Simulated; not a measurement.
# Phonon-limited resistivity of YSn3 (Pm-3m), part 2 of 3

Wanted: the electron–phonon coupling λ, α²F(ω) and the phonon-limited resistivity of YSn3 (Pm-3m), on meshes from cheap to dear.

DFT PBEsol, scalar-relativistic, plane waves, PAW.

So far. Step 2 (Relaxing cell and atoms): The largest force is now zero by symmetry and the largest stress component 0.0090 GPa, small enough for phonons. The relaxed cell has a = 4.649 Å (conventional setting).

### 3. Phonons: q 2×2×2, k 4×4×4

Before any scattering is computed, the phonons show whether the structure is a minimum.

input.yaml reads:

```yaml
crystal:
  lattice:
    - [4.6494529631, 0.0, 0.0]
    - [0.0, 4.6494529631, 0.0]
    - [0.0, 0.0, 4.6494529631]
  atoms:
    - { symbol: "Y", position: [0.0, 0.0, 0.0] }
    - { symbol: Sn, position: [0.0, 0.5, 0.5] }
    - { symbol: Sn, position: [0.5, 0.0, 0.5] }
    - { symbol: Sn, position: [0.5, 0.5, 0.0] }
kpoints:
  mp_grid: { grid: [4, 4, 4] }
hamiltonian:
  xc: pbesol
scf:
  occupations: { method: methfessel_paxton, width: 0.2 }
output:
  eigenvalues: true
phonons:
  method: dfpt
  qmesh: [2, 2, 2]
  temperatures: { t_max: 1000, t_step: 50 }
  qpath:
    path:
      - [[0.0, 0.0, 0.0], [0.0, 0.5, 0.0], [0.5, 0.5, 0.0], [0.0, 0.0, 0.0], [0.5, 0.5, 0.5], [0.0, 0.5, 0.0]]
      - [[0.5, 0.5, 0.5], [0.5, 0.5, 0.0]]
    npoints: 10
```

The run is started by

```console
$ dft run input.yaml --threads 8 --pin off --max-ram 16384MiB --backend cpu --events-out ev --progress --plain --runs-dir out
```

Numbers of over 12 decimals in the logs are rounded to 6 here.

Output:

```text
[...]
Crystal: 4 atoms, lattice volume = 100.509 Å³
Basis set: ecut = 420 eV, 1935 PW (Γ), exchange–correlation on 64×64×64 points (8 copies of the dense FFT grid, shifted against one another)
Bands: 32, of which v1, the nominal top of the filled ones, is band 27 counted from 1 (26 counted from 0)
Symmetry: 48 space group operations
k-points: 10 of 64
[...]
SCF iter   1: F=—  HF=-21646.369604 eV  |F-HF|=—  |Δ(HF+E_count)|=         —  Δρ=2.97e-3  dr2=7.70e-3  ethr=1.77e-3  ⟨swp⟩=5.4  Hψ=1222  notcnv=0
[...]
SCF iter   9: F=-21646.366611 eV  HF=-21646.366611 eV  |F-HF|=0.00e0  |Δ(HF+E_count)|=  1.09e-11  S|Δr|=    0.00e0  Δρ=3.64e-8  dr2=1.69e-12  ethr=1.00e-12  ⟨swp⟩=7.7  Hψ=1440  notcnv=0
SCF 1 converged in 9 iterations: F = -21646.366611 eV  dr2 = 1.69e-12
[...]
phonons: the bands overlap, so this run is a metal and interpolates without the dipole-dipole term. If the crystal is really an insulator or semiconductor, its LO-TO splitting is missing
NSCF: frozen V_eff on 10 k-points
[...]
DFPT response loops at q = (0, 0, 0) (fractional): preconditioner auto → Kerker (q_TF=auto, 2.452 Å⁻¹) (partly filled bands, converged f_vac=0.000); β = 1.00, the filter's whole step (`scf.mixing.beta` (0.50) is not read by the response loops under this deck's `scf.mixing.preconditioner`; to damp them name `kerker` or `kerker_dos`, under which they read `scf.mixing.beta`, and type it under 1.00, their step now; both keys bind the ground state too); Broyden in place of MSR1
[...]
SCF converged after 9 iterations
Stability not checked: this state was not tested for a lower state beside it, because cold or Methfessel-Paxton smearing, or corrected tetrahedra, fill the levels in a way that the test cannot read (fill_not_monotonic; see scf.lower_state_search)
Free energy (F): -21646.366611 eV
[...]
Internal energy: -21646.355054 eV  (E = F + TS)
E sigma→0 (E₀):  -21646.363722 eV
Entropy (-TS):   -0.011557 eV (-2.889 meV/atom)
Fermi energy:    12.385106 eV
Step filling:    the computed levels leave a gap of 0.0517 eV = 0.3 smearing widths at the electron count; against every level under it full and every level over it empty, smearing changes F+E_penalty+E_count by -5.479 meV and its σ→0 estimate by -2.590 meV
[...]
--- Band table (eV; the first three rows and the last of 10) ---
  k-point 0: bands = [... 23 lower, 9.1809, 9.1809, 13.6228, 13.6228, 13.6228, 13.6541, 14.2333, 14.2333, ... 1 higher]
  k-point 1: bands = [... 23 lower, 9.3402, 10.5746, 11.5685, 12.4176, 12.4176, 13.6904, 14.3876, 15.0602, ... 1 higher]
  k-point 2: bands = [... 23 lower, 9.5021, 10.2461, 11.9895, 11.9895, 12.3659, 12.9654, 13.7629, 14.7483, ... 1 higher]
  k-point 9: bands = [... 23 lower, 8.5813, 8.5813, 8.5813, 13.0626, 14.7554, 14.7554, 15.6162, 15.6162, ... 1 higher]
--- Phonons (Γ-DFPT): 3 representative perturbations + reference (Σ response iterations 9) ---
  ASR residual: 1.200e-5 → 0.000e0 eV/Å²; symmetrization residual: 6.127e-6 eV/Å²
  ASR residual per site (eV/Å²): 8.46e-6 1.20e-5 1.20e-5 1.20e-5
  Γ frequencies (cm⁻¹): 0.00 0.00 0.00 71.80 71.80 71.80 98.47 98.47 98.47 151.58 151.58 151.58
--- Phonons (arbitrary-q DFPT): 4 irreducible q on the 2×2×2 mesh ---
  q = [0.0000, 0.0000, 0.0000] (star 1, of the zone-centre solve; hermiticity 2.86e-6, symmetrization 1.83e-11): -0.00 0.00 0.00 71.80 71.80 71.80 98.47 98.47 98.47 151.58 151.58 151.58
  q = [0.0000, 0.0000, -0.5000] (star 3, 7 solved perturbations in 171 linear systems a pass and spin channel, the states on 27 of 64 k-point pairs; hermiticity 3.28e-6, symmetrization 1.90e-8): 42.19 57.29 57.29 58.34 58.34 94.28 95.31 106.97 106.97 119.54 128.92 128.92
[...]
sum rule: each row above includes the acoustic sum rule's correction from the zone centre's row sums; it moved no ω² by more than (0.17 cm⁻¹)²
  mesh force constants: q→R imaginary residual 2.41e-17; ASR residual 1.200e-5 → 0.000e0 eV/Å²; symmetrization residual 7.105e-15 eV/Å²
  interpolated dispersion: 62 rows × 12 modes
  density of states and harmonic sums: on the 14×14×14 q-mesh, interpolated from the force constants of a 2×2×2 supercell (no non-analytic term)
  largest difference from the sums on the solved wave vectors: F 1.00e-1 eV, S 1.32e-4 and C_V 3.22e-5 eV/K
  zero-point energy: 0.064715 eV/cell   skipped modes (ω ≤ 0): 3   left out of the sums: 9.11e-5 of the cell's modes: C_V's classical limit lies that fraction below 3 k_B per atom; for a crystal, a wire or a layer, F and S can be off by more, and a phonons.interpolated_qmesh denser along its periods is the remedy for the sampling
```

It took 23 s on 8 threads of Arm Neoverse V2, shared host; peak memory 0.76 GiB.

Numbers from this step:

```
zero point energy                                                              : 0.06472 eV/cell
share of imaginary modes in the plain interpolation between solved wavevectors : 0
highest frequency, solved or plainly interpolated                              : 153.7 cm⁻¹
Debye temperature (second moment)                                              : 176 K
```

Solved on the 2×2×2 mesh alone; all other wavevectors are interpolated. The phonon branches at the labelled points (cm⁻¹):

```csv
point,branch 1,branch 2,branch 3,branch 4,branch 9,branch 10,branch 11,branch 12
Γ,0,0,0,72,98,152,152,152
X,42,57,57,58,107,120,129,129
M,25,25,39,80,117,118,137,137
Γ,0,0,0,72,98,152,152,152
R,23,23,23,50,120,154,154,154
X,42,57,57,58,107,120,129,129
jump to R,23,23,23,50,120,154,154,154
M,25,25,39,80,117,118,137,137
```

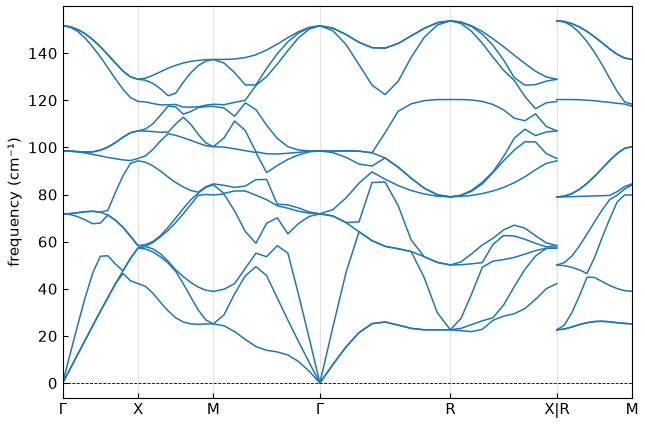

Phonon branches along the path.

Lowest modes at the softest wavevector of the mesh. The modes at q = (0.500, 0.500, 0.500) (shares of kinetic energy by element, %):

```csv
mode,frequency (cm⁻¹),Y %,Sn %
1,22.6,55,45
2,22.6,55,45
3,22.6,55,45
4,50.1,0,100
5,50.1,0,100
6,79.0,0,100
```

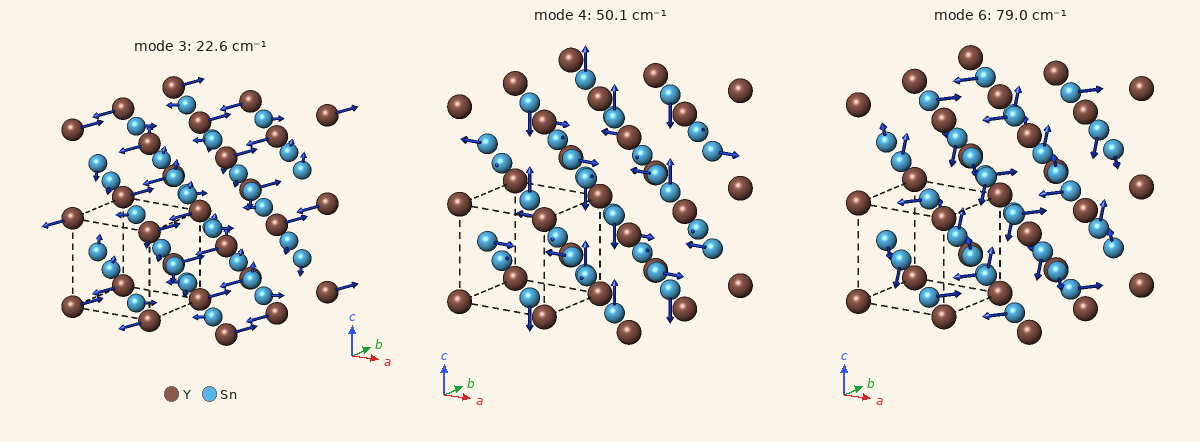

Displacement patterns of modes 3, 4 and 6 at q = (0.500, 0.500, 0.500); arrows are exaggerated. 2×2×2 cells are drawn. Some periodic images of atoms are drawn too.

Among the solved wavevectors the lowest mode, translations apart, is 22.6 cm⁻¹, so these are real on this k mesh.

### 4. Electron–phonon run: q 2×2×2, k 4×4×4, scattering 8×8×8

A first run on coarse meshes.

input.yaml, as its differences from that of step 3:

```diff
@@ -27 +27,6 @@
     npoints: 10
+  electrical_resistivity:
+    mesh: [8, 8, 8]
+    temperatures: [20.0, 50.0, 80.0, 100.0, 150.0, 200.0, 273.0, 300.0, 400.0, 500.0, 600.0, 800.0]
+  superconductivity: { mesh: [8, 8, 8], eliashberg_equations: false }
+  electron_occupations: "off"
```

Output:

```text
[...]
Crystal: 4 atoms, lattice volume = 100.509 Å³
Basis set: ecut = 420 eV, 1935 PW (Γ), exchange–correlation on 64×64×64 points (8 copies of the dense FFT grid, shifted against one another)
Bands: 32, of which v1, the nominal top of the filled ones, is band 27 counted from 1 (26 counted from 0)
Symmetry: 48 space group operations
k-points: 10 of 64
[...]
SCF iter   1: F=—  HF=-21646.369604 eV  |F-HF|=—  |Δ(HF+E_count)|=         —  Δρ=2.97e-3  dr2=7.70e-3  ethr=1.77e-3  ⟨swp⟩=5.4  Hψ=1222  notcnv=0
[...]
SCF iter   9: F=-21646.366611 eV  HF=-21646.366611 eV  |F-HF|=0.00e0  |Δ(HF+E_count)|=  1.09e-11  S|Δr|=    0.00e0  Δρ=3.64e-8  dr2=1.69e-12  ethr=1.00e-12  ⟨swp⟩=7.7  Hψ=1440  notcnv=0
SCF 1 converged in 9 iterations: F = -21646.366611 eV  dr2 = 1.69e-12
[...]
SCF iter   1: F=—  HF=-21646.369604 eV  |F-HF|=—  |Δ(HF+E_count)|=         —  Δρ=2.97e-3  dr2=7.70e-3  ethr=1.77e-3  ⟨swp⟩=5.4  Hψ=1222  notcnv=0
[...]
SCF iter   9: F=-21646.366611 eV  HF=-21646.366611 eV  |F-HF|=7.28e-12  |Δ(HF+E_count)|=  1.46e-11  S|Δr|=    0.00e0  Δρ=3.63e-8  dr2=1.67e-12  ethr=1.00e-12  ⟨swp⟩=3.1  Hψ=690  notcnv=0
SCF 2 converged in 9 iterations: F = -21646.366611 eV  dr2 = 1.67e-12
[...]
SCF converged after 9 iterations
[...]
Free energy (F): -21646.366611 eV
[...]
Internal energy: -21646.355054 eV  (E = F + TS)
E sigma→0 (E₀):  -21646.363722 eV
Entropy (-TS):   -0.011557 eV (-2.889 meV/atom)
Fermi energy:    12.385106 eV
[...]
--- Band table (eV; the first three rows and the last of 10) ---
  k-point 0: bands = [... 23 lower, 9.1809, 9.1809, 13.6228, 13.6228, 13.6228, 13.6541, 14.2333, 14.2333, ... 1 higher]
  k-point 1: bands = [... 23 lower, 9.3402, 10.5746, 11.5685, 12.4176, 12.4176, 13.6904, 14.3876, 15.0602, ... 1 higher]
  k-point 2: bands = [... 23 lower, 9.5021, 10.2461, 11.9895, 11.9895, 12.3659, 12.9654, 13.7629, 14.7483, ... 1 higher]
  k-point 9: bands = [... 23 lower, 8.5813, 8.5813, 8.5813, 13.0626, 14.7554, 14.7554, 15.6162, 15.6162, ... 1 higher]
[...]
ASR residual: 1.905e-5 → 0.000e0 eV/Å²; symmetrization residual: 3.894e-7 eV/Å²
  ASR residual per site (eV/Å²): 4.56e-6 1.91e-5 1.91e-5 1.91e-5
[...]
--- Phonons (arbitrary-q DFPT): 4 irreducible q on the 2×2×2 mesh ---
[...]
interpolated dispersion: 62 rows × 12 modes
[...]
--- Electrical resistivity: potentials and phonons of a 2×2×2 supercell ---
  scattering by harmonic phonons alone, with no dipole-dipole term; scattering by other electrons, impurities, surfaces and spin disorder is left out, and so is spin–orbit coupling
  the resistivity is that of a variational response, whose dependence on the energy is improved iteratively
  at the Fermi level of each mesh (of a tensor a third of its trace):
           mesh   spin    states/(eV spin)  plasma energy (eV)         λ      λ_tr    ħω_log (meV)
          8×8×8                     1.0244              7.0380    1.6140    1.8590           4.826
          4×4×4                    27.1408              7.3291    3.5507   64.2016           2.595
  resistivity on the deck's mesh, µΩ·cm:
     T (K)       trace/3  mesh converged            xx            yy            zz    lowest order   relaxation time
     20.00      1.6086e0              no      1.6086e0      1.6086e0      1.6086e0        2.0794e0          1.4530e0
     50.00      6.4131e0              no      6.4131e0      6.4131e0      6.4131e0        7.2631e0          5.7795e0
     80.00      1.1209e1              no      1.1209e1      1.1209e1      1.1209e1        1.2226e1          1.0138e1
    100.00      1.4275e1              no      1.4275e1      1.4275e1      1.4275e1        1.5420e1          1.2920e1
    150.00      2.1783e1              no      2.1783e1      2.1783e1      2.1783e1        2.3187e1          1.9734e1
    200.00      2.9097e1              no      2.9097e1      2.9097e1      2.9097e1        3.0787e1          2.6358e1
    273.00      3.9589e1              no      3.9589e1      3.9589e1      3.9589e1        4.1754e1          3.5864e1
    300.00      4.3430e1              no      4.3430e1      4.3430e1      4.3430e1        4.5793e1          3.9336e1
    400.00      5.7704e1              no      5.7704e1      5.7704e1      5.7704e1        6.0756e1          5.2285e1
    500.00      7.2041e1              no      7.2041e1      7.2041e1      7.2041e1        7.5800e1          6.5321e1
    600.00      8.6493e1              no      8.6493e1      8.6493e1      8.6493e1        9.0962e1          7.8501e1
    800.00      1.1544e2              no      1.1544e2      1.1544e2      1.1544e2        1.2167e2          1.0491e2
  mean free path at 20 K (of a tensor a third of its trace): 81.8 nm by what each carries, 63.6 by the Fermi surface alone
  Hall coefficient in a weak field at 20 K (a third of the trace): 8.118e-11 m³/C (how far it moves between the two finest meshes is not known); by each state's relaxation time: 7.389e-11 m³/C; by a constant relaxation time: 2.384e-11 m³/C
[...]
the resistivity times a path that all electrons share, by the Fermi surface of the deck's mesh alone (a third of the trace): 1.024e-15 Ω·m²
  not converged in the mesh (λ; λ_tr; the resistivity at 20 K by 12.11 %; the resistivity at 50 K by 17.23 %; the resistivity at 80 K by 13.70 %; the resistivity at 100 K by 11.04 %; the resistivity at 150 K by 10.29 %; the resistivity at 200 K by 8.91 %; the resistivity at 273 K by 6.93 %; the resistivity at 300 K by 7.00 %; the resistivity at 400 K by 6.52 %; the resistivity at 500 K by 6.30 %; the resistivity at 6 [...]
  vibrations of 8 cells: unjudged by the run; compare a larger repeat
  the changes of the potential over all sites missed a rigid shift's by 0.00 % (the site terms' by 0.05 %)
  between the force constants' wavevectors the phonons are obtained by Fourier interpolation alone: phonons.electron_occupations is off
--- Superconductivity: potentials and phonons of a 2×2×2 supercell ---
  pairing by harmonic phonons, in the closed forms alone; spin fluctuations are left out, and so is spin–orbit coupling
           mesh         λ    ħω_log (meV)  μ* declared at (meV)
          8×8×8    1.6140           4.826                7.495
          4×4×4    3.5507           2.595                4.278
  λ by the species' shares of the modes' patterns: Y 0.6720, Sn 0.9419
  transition temperature on the deck's mesh (K), isotropic and anisotropic, restricted to the Fermi surface (FSR) and over the full bandwidth (FBW), and the last with the density of states resolved in a narrower window:
        μ*   McMillan   Allen–Dynes      iso. FSR      iso. FBW    aniso. FSR    aniso. FBW  narrow window
      0.08      7.195         8.520             -             -             -             -              -
      0.10      6.824         7.954             -             -             -             -              -
      0.12      6.452         7.419             -             -             -             -              -
      0.13      6.267         7.162             -             -             -             -              -
      0.14      6.081         6.910             -             -             -             -              -
      0.16      5.709         6.423             -             -             -             -              -
      0.20      4.971         5.499             -             -             -             -              -
  not judged without the Eliashberg equations: between neighbouring meshes, the two finest first, λ moves by 120.00 %
  vibrations of 8 cells: unjudged by the run; compare a larger repeat
[...]
```

Run time: 40 s. Hardware: 8 threads; peak memory 1.4 GiB.

This step gave:

| Item | Value |
| --- | --- |
| resistivity at 300 K | 43.43 μΩ cm |
| coupling constant λ | 1.614 |
| density of states at the Fermi level | 1.024 states/eV a spin and cell |
| log mean phonon energy ħω_log | 4.826 meV |
| transport coupling constant λ_tr | 1.859, 1.859, 1.859 (xx, yy, zz) |
| Drude plasma energy | 7.038, 7.038, 7.038 eV (xx, yy, zz) |
| resistivity times mean free path | 10.24, 10.24, 10.24 × 10⁻¹⁶ Ω m² (xx, yy, zz) |
| second-moment phonon energy ħω₂ | 7.495 meV |

The Eliashberg function α²F has structure finer than the step of the table below, so its rows give means over 1 meV, whole bins alone (the curve runs from 0.074 to 19.0 meV). Peaks (meV: height): α²F 3.1: 1.50, 8.3: 0.363, 12.3: 0.413, 17.2: 0.494; α²F tr 3.1: 2.07, 8.3: 0.372, 17.2: 0.440.

The Eliashberg function α²F by phonon energy; means over each step:

```csv
phonon energy (meV),α²F,α²F tr
1,0.00197,0.00160
2,0.0943,0.0926
3,0.982,1.33
4,0.381,0.461
5,0.237,0.265
6,0.227,0.234
7,0.210,0.212
8,0.279,0.282
9,0.233,0.247
10,0.193,0.189
11,0.162,0.138
12,0.314,0.254
13,0.254,0.206
14,0.220,0.198
15,0.267,0.261
16,0.257,0.225
17,0.395,0.353
18,0.198,0.172
```

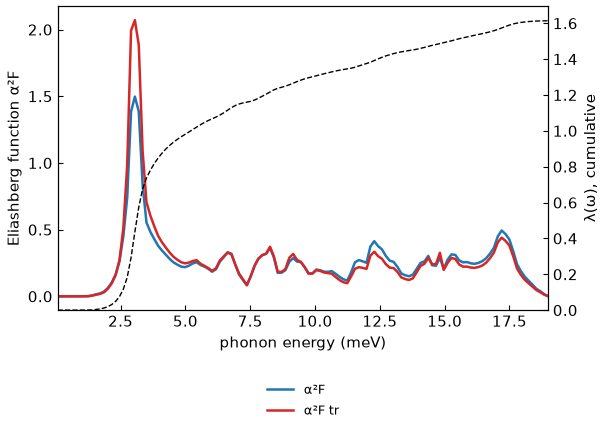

Eliashberg function α²F, plotted against phonon energy. The dashed line is the running λ.

Resistivity, by row:

```csv
T (K),ρ_xx (μΩ cm),ρ_yy,ρ_zz,"ρ by Ziman's lowest order, mean","ρ by relaxation times, mean",within 2 % of the coarser mesh
20,1.609,1.609,1.609,2.079,1.453,no
50,6.413,6.413,6.413,7.263,5.78,no
80,11.21,11.21,11.21,12.23,10.14,no
100,14.28,14.28,14.28,15.42,12.92,no
150,21.78,21.78,21.78,23.19,19.73,no
200,29.1,29.1,29.1,30.79,26.36,no
273,39.59,39.59,39.59,41.75,35.86,no
300,43.43,43.43,43.43,45.79,39.34,no
400,57.7,57.7,57.7,60.76,52.29,no
500,72.04,72.04,72.04,75.8,65.32,no
600,86.49,86.49,86.49,90.96,78.5,no
800,115.4,115.4,115.4,121.7,104.9,no
```

By its own test the run is not converged in the mesh. λ = 1.61 and 43.4 μΩ cm at 300 K. The run's own test puts 7 % between its two finest meshes on the component of the resistivity at 300 K that moves most, so it is not converged. By the run's own test λ moves by 120 % between its two finest scattering meshes.

### 5. Resistivity: q 2×2×2, k 6×6×6, scattering 8×8×8

The next rung changes the k mesh of the density and its response; the phonon self-energy between the q points, now taken in.

input.yaml, as its differences from that of step 4:

```diff
@@ -11,3 +11,3 @@
 kpoints:
-  mp_grid: { grid: [4, 4, 4] }
+  mp_grid: { grid: [6, 6, 6] }
 hamiltonian:
@@ -30,3 +30,2 @@
     temperatures: [20.0, 50.0, 80.0, 100.0, 150.0, 200.0, 273.0, 300.0, 400.0, 500.0, 600.0, 800.0]
-  superconductivity: { mesh: [8, 8, 8], eliashberg_equations: false }
-  electron_occupations: "off"
+  superconductivity: { mesh: [8, 8, 8] }
```

Output:

```text
[...]
Crystal: 4 atoms, lattice volume = 100.509 Å³
Basis set: ecut = 420 eV, 1935 PW (Γ), exchange–correlation on 64×64×64 points (8 copies of the dense FFT grid, shifted against one another)
Bands: 32, of which v1, the nominal top of the filled ones, is band 27 counted from 1 (26 counted from 0)
Symmetry: 48 space group operations
k-points: 20 of 216
[...]
gaps at the Fermi level over the full bandwidth under μ* = 0.1, 1.434 K: 0.535 to 1.141 meV
[...]
not converged in the mesh (λ, the transition temperature): between neighbouring meshes, the two finest first, λ moves by 17.49 % and the anisotropic transition temperature over the full bandwidth at μ* = 0.13 by 78.28 %; converged means that the two finest part by at most 2.00 % and 5.00 %
  vibrations of 8 cells: unjudged by the run; compare a larger repeat
[...]
[key lines of the parts left out:]
SCF converged after 9 iterations
Free energy (F): -21646.411641 eV
Fermi energy:    12.333567 eV
```

Run time: 2.2 min. Hardware: 8 threads; peak memory 3.9 GiB; 16 min of CPU time.

Numbers from this step:

- zero point energy: 0.06561 eV/cell
- highest frequency, solved or plainly interpolated: 151 cm⁻¹
- resistivity at 300 K: 23.23 μΩ cm
- coupling constant λ: 0.9064
- density of states at the Fermi level: 1.025 states/eV a spin and cell
- log mean phonon energy ħω_log: 8.367 meV
- transport coupling constant λ_tr: 0.9637, 0.9637, 0.9637 (xx, yy, zz)
- Drude plasma energy: 7.028, 7.028, 7.028 eV (xx, yy, zz)
- resistivity times mean free path: 10.25, 10.25, 10.25 × 10⁻¹⁶ Ω m² (xx, yy, zz)
- second-moment phonon energy ħω₂: 9.964 meV

The Eliashberg function α²F has structure finer than the step of the table below, so its rows give means over 1 meV, whole bins alone (the curve runs from 0.075 to 19.0 meV). Peaks (meV: height): α²F 5.3: 0.644, 7.8: 0.772, 11.0: 0.195, 12.3: 0.481, 13.7: 0.413, 14.2: 0.397, 17.2: 0.467; α²F tr 5.3: 0.871, 7.8: 0.784, 9.0: 0.497, 12.3: 0.393, 13.7: 0.378, 14.2: 0.392, 17.2: 0.418.

The Eliashberg function α²F by phonon energy; means over each step:

```csv
phonon energy (meV),α²F,α²F tr
1,1.1e-4,6.5e-5
2,0.00227,0.00189
3,0.0119,0.00982
4,0.0367,0.0324
5,0.365,0.504
6,0.351,0.434
7,0.283,0.311
8,0.486,0.498
9,0.405,0.422
10,0.157,0.155
11,0.152,0.138
12,0.353,0.292
13,0.297,0.244
14,0.344,0.330
15,0.198,0.176
16,0.170,0.148
17,0.322,0.287
18,0.222,0.192
```

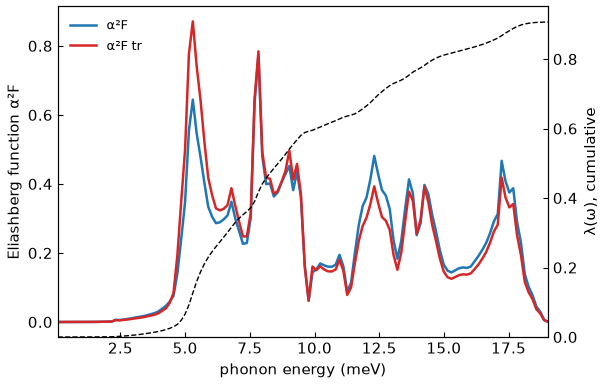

Eliashberg function α²F, plotted against phonon energy. The dashed line is the running λ.

The run reports squared frequencies that differ by up to 94 % between the solve mesh and the fine mesh. By its own test the run is not converged in the mesh. λ = 0.906 and 23.2 μΩ cm at 300 K, against 1.61 and 43.4 in the run with q 2×2×2, k 4×4×4, scattering 8×8×8 (-43.8 % and -46.5 %). By the run's own test λ moves by 17 % between its two finest scattering meshes.

(Continued in part 3 of 3.)

[Logs are printed without paths, hosts, clocks, repeated set-up lines and the standing remarks that a program may print on its own settings, such as how far it seeks lower states.]

[Hosts, paths, dates, database ids (printed as entryN), source tags and the programs' standing remarks are cut or masked in the printed files.]
